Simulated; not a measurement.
# Atomic motion in the optical modes of TiS₂

TiS₂, trigonal, space group P3̄m1 (No. 164); a = 3.352 Å and c = 5.640 Å. The arrows show how the atoms move in three of the vibrations at the zone centre; half a period later all arrows turn round. Modes computed with PBEsol by linear response (a plane-wave cutoff of 1143 eV and 15 × 15 × 8 k-points), at the computed lattice constants.

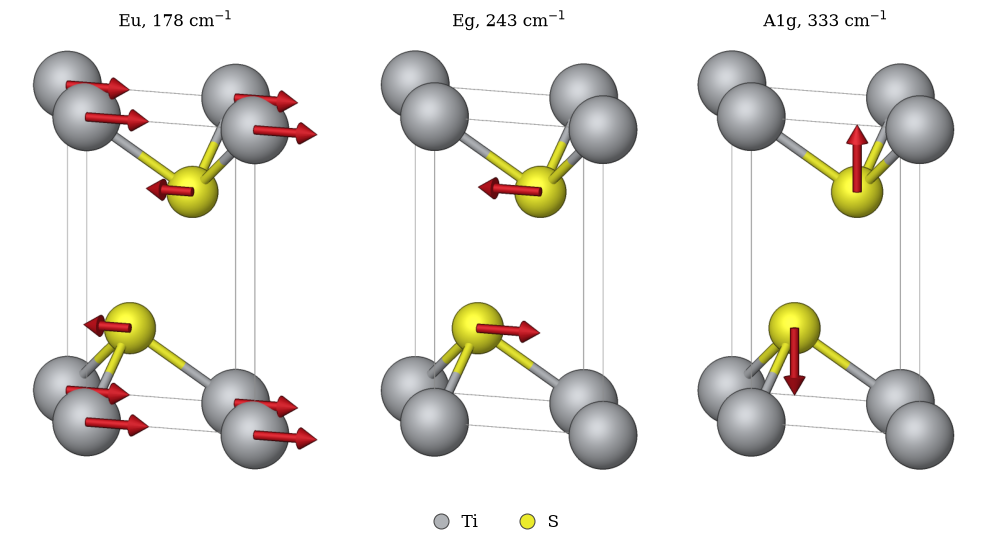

The Eu mode at 178 cm⁻¹ is twofold, so the motion can also point elsewhere; in it Ti has 57 % of the kinetic energy. The Eg mode at 243 cm⁻¹ is twofold, so the motion can also point elsewhere; in it only S atoms move. The A1g mode at 333 cm⁻¹: the Ti atom stays at rest and the S atoms move.

Its layers are held together partly by dispersion forces, which PBEsol leaves out, so spacings and soft modes between them are uncertain.

Cost of the run (DFPT phonons, PBEsol, TiS2, 3 atoms, k-mesh 15×15×8, cutoff 1142.9 eV): 5.6 min of wall time on 4 threads of Arm Neoverse N1, shared host.
